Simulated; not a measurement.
# Effective band structure of YIr2Si2, part 2 of 2

How much of the parent's band structure survives the superstructure in YIr2Si2? Spin–orbit coupling is left out of the bands unless a step names it.

DFT, LDA, plane-wave PAW, default files, scalar-relativistic.

So far: The starting structure; Effective bands.

## 2. Effective bands (continued)

The intensity has structure finer than the step of the table below, so its rows give means over 2.5 eV, whole bins alone (the curve runs from -23.8 to 1.43 eV). Peaks (eV: height): Ir L-beta5 -3.27: 100.0; Y L-beta2 -0.78: 100.0; Si K-beta -4.58: 100.0, -0.68: 58.7; Si K-beta, E along x -5.28: 90.4, -0.68: 56.5; Si K-beta, E along y -5.28: 90.4, -0.68: 56.5.

Shapes are the site's partial DOS without matrix elements, which overweights lines from ligand s bands. Table of intensity by emission energy less the core level's binding energy, zero at the Fermi level; means over each step; values in % of the unpolarised maximum:

| emission energy less the core level's binding energy (eV) | Ir L-beta5 | Y L-beta2 | Si K-beta | Si K-beta, E along x | Si K-beta, E along y | Si K-beta, E along z | Si L2,3 |
| --- | --- | --- | --- | --- | --- | --- | --- |
| -22.5 | 2.84 | 0.899 | 1.79 | 1.76 | 1.76 | 1.86 | 0.592 |
| -20.0 | 3.72 | 0.987 | 0.894 | 0.892 | 0.892 | 0.896 | 0.442 |
| -17.5 | 5.15 | 1.30 | 0.657 | 0.675 | 0.675 | 0.620 | 0.617 |
| -15.0 | 7.73 | 2.16 | 0.977 | 1.03 | 1.03 | 0.862 | 1.38 |
| -12.5 | 12.9 | 5.09 | 2.65 | 3.01 | 3.01 | 1.93 | 9.04 |
| -10.0 | 24.0 | 17.7 | 10.5 | 12.5 | 12.5 | 6.29 | 63.8 |
| -7.5 | 46.8 | 26.7 | 28.4 | 30.6 | 30.6 | 24.0 | 37.0 |
| -5.0 | 83.7 | 53.6 | 92.5 | 87.1 | 87.1 | 103 | 10.6 |
| -2.5 | 94.0 | 81.9 | 53.9 | 50.3 | 50.3 | 61.1 | 9.47 |
| 0.0 | 57.0 | 71.3 | 34.6 | 33.3 | 33.3 | 36.4 | 6.54 |

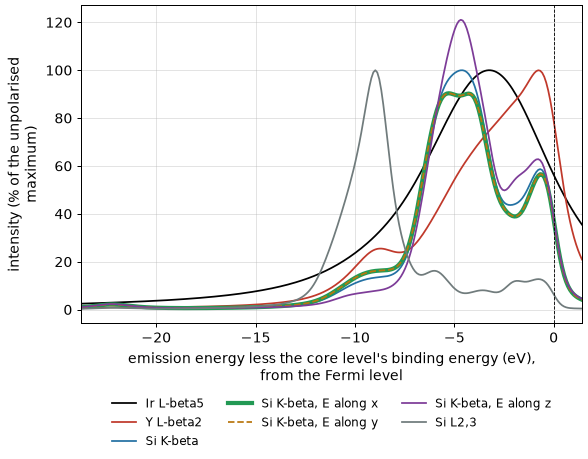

Intensity, plotted against emission energy less the core level's binding energy.

Sums over each group's atoms; left-over states aren't shared out by site. Site centres, by row:

```csv
group,element,shell,occupied states,centre of occupied part (eV),centre up to the window's top (eV)
Ir1,Ir,6s,1.439,-6.551,-5.644
Ir1,Ir,5d,16.3,-3.58,-3.05
Ir3,Ir,6s,1.344,-7.019,-5.817
Ir3,Ir,5d,16.17,-3.567,-2.882
Y5,Y,5s,1.025,-5.746,-3.509
Y5,Y,4p,11.72,-22.23,-22.23
Y5,Y,4d,4.426,-3.273,0.4651
Si7,Si,3s,2.502,-8.279,-6.844
Si7,Si,3p,5.636,-4.39,-2.829
Si9,Si,3s,2.446,-8.294,-5.87
Si9,Si,3p,5.499,-4.496,-3.129
```

The spectra weight each projected shell by its atomic cross section (Dirac–Hartree–Slater) and angular factor, for unpolarised light with the analyser at 54.7° from the beam. Broadening, on top of any smearing of the DOS itself: a Gaussian of 0.35 eV and a Lorentzian of 0.05 eV plus 0.08 times the binding energy (full widths), Fermi edge at 20 K. Curves are cut 10 eV under the photon energy, above any shell that the free atom's threshold puts out of reach, or at the lower edge of the window: 11.2 eV at 21.2 eV, 23.8 eV at 150 eV, 23.8 eV at 1486.7 eV, 23.8 eV at 2984.3 eV and 23.8 eV at 5414.7 eV. A star in tables and legends marks shells that hold the states left over by the projection (1.4 % of the filled ones), a stand-in for orbitals that the files don't project on. Dipole terms alone, which is rough above 3 keV; no background, satellites or final-state effects.

Share of each shell in the spectrum's area (%), by photon energy:

```csv
shell,21.2 eV,150 eV,1486.7 eV,2984.3 eV,5414.7 eV
Ir 6s,0.1,0.9,0.8,1.2,1.9
Ir 5d,85.9,32.9,70.0,72.9,72.6
Y 4p,0.0,28.5,23.5,22.0,21.9
Y 4d,12.3,8.6,1.8,0.8,0.5
Si 3s,0.4,9.9,2.7,2.3,2.3
Si 3p,1.1,18.6,1.0,0.5,0.3
```

States with weight above 0.08 nearest the zero at Γ of the zone, within the window kept, -9.0 to 3.9 eV (levels that the program groups as degenerate share a row):

```csv
E (eV),"weight, total"
-2.19,0.44
-1.61,0.51
-0.84,0.49
-0.67,0.98
-0.02,1.00
0.80,0.50
0.89,0.77
1.80,0.32
2.09,0.53
2.12,0.14
```

States with weight above 0.08 nearest the zero at X of the zone, within the window kept, -9.0 to 3.9 eV (levels that the program groups as degenerate share a row):

| E (eV) | weight, total |
| --- | --- |
| -3.44 | 1.00 |
| -2.98 | 1.00 |
| -2.92 | 1.00 |
| -2.85 | 1.00 |
| -2.09 | 1.00 |
| -2.09 | 1.00 |
| -1.61 | 1.00 |
| -1.14 | 1.00 |
| -1.08 | 1.00 |
| 1.31 | 1.00 |

States with weight above 0.08 nearest the zero at P of the zone, within the window kept, -9.0 to 3.9 eV (levels that the program groups as degenerate share a row):

```
E (eV)  weight, total
 -3.16           1.00
 -2.98           1.00
 -2.91           1.00
 -2.57           1.00
 -2.44           1.00
 -2.10           1.00
 -1.61           1.00
 -1.06           1.00
 -0.98           1.00
  1.31           1.00
```

States with weight above 0.08 nearest the zero at N of the zone, within the window kept, -9.0 to 3.9 eV (levels that the program groups as degenerate share a row):

| E (eV) | weight, total |
| --- | --- |
| -3.34 | 1.00 |
| -3.19 | 1.00 |
| -2.98 | 1.00 |
| -2.69 | 1.00 |
| -2.17 | 1.00 |
| -0.85 | 1.00 |
| 0.14 | 1.00 |
| 1.56 | 1.00 |
| 2.74 | 1.00 |
| 3.18 | 1.00 |

At the Fermi level the DOS is 4.43 states/eV a cell, and on the broadened curves Y 4d holds 31 % of the total there.

## 3. Results

| Property | Result |
| --- | --- |
| least gap of the main run, on its meshes and path | under 0.05 eV or none |
| weight of the stored levels near the edges (6 eV each way at most) held by levels of under half a state | 26 %, in 10.3 levels a point |
| strongest listed peak within 13 eV of the zero, at 1486.7 eV | 2.5 eV binding, mostly Ir 5d |
| strongest listed peak within 13 eV of the zero, at 21.2 eV | 2.5 eV binding, mostly Ir 5d |
| Ir 5d centre of the filled part | -3.57 eV (8.1 states an atom) |

**Reading.** In YIr2Si2, 35 % of the unfolded weight of the stored levels near the edges (6 eV each way at most) lies in levels of weight 0.8 or more, which follow one band of the small cell, and 26 % in levels under 0.5; close or degenerate levels can share a band's weight without a visible splitting, and the cell has no clear gap on its mesh. At 21.2 eV the valence spectrum has its highest listed peaks within 10.8 eV at 0.3 eV (Ir 5d), 1.1 eV (Ir 5d), 2.5 eV (Ir 5d) and 3.4 eV (Ir 5d). At 1486.7 eV the valence spectrum has its highest listed peak within 13 eV at 2.5 eV (Ir 5d). The shell named is the one with most of the intensity, cross sections included, not always the one with most states there. Spin–orbit coupling is left out, which matters for the heavy atoms here. The cell isn't relaxed at this level (forces up to 0.38 eV/Å). The small cell is a construct: the lattice that results if the sites told apart by the superstructure are taken as alike. No such crystal need exist. Point labels of the unfolded spectra are those of the small cell's ideal zone; band tables of other cells use their own zones, and a strained cell shifts the points a little. In an ordered cell, fractional weights come from the new period, which folds the small cell's bands onto each other and mixes them.

The run (SCF, states at listed k-points, bands and DOS, LDA, YSi2Ir2, 10 atoms, k-mesh 8×8×4, cutoff 420 eV, dense mesh 12×12×6) took 20 s on 4 threads of Intel Xeon Gold 6455B (Sapphire Rapids), shared host.

[Logs are printed without paths, hosts, clocks, repeated set-up lines and the standing remarks that a program may print on its own settings, such as how far it seeks lower states.]

[Hosts, paths, dates, database ids (printed as entryN), source tags and the programs' standing remarks are cut or masked in the printed files.]

[Maps of the electrostatic potential energy from the program leave out the sawtooth potential of an applied field or a dipole correction, so their vacuum need not be flat; work functions include it.]
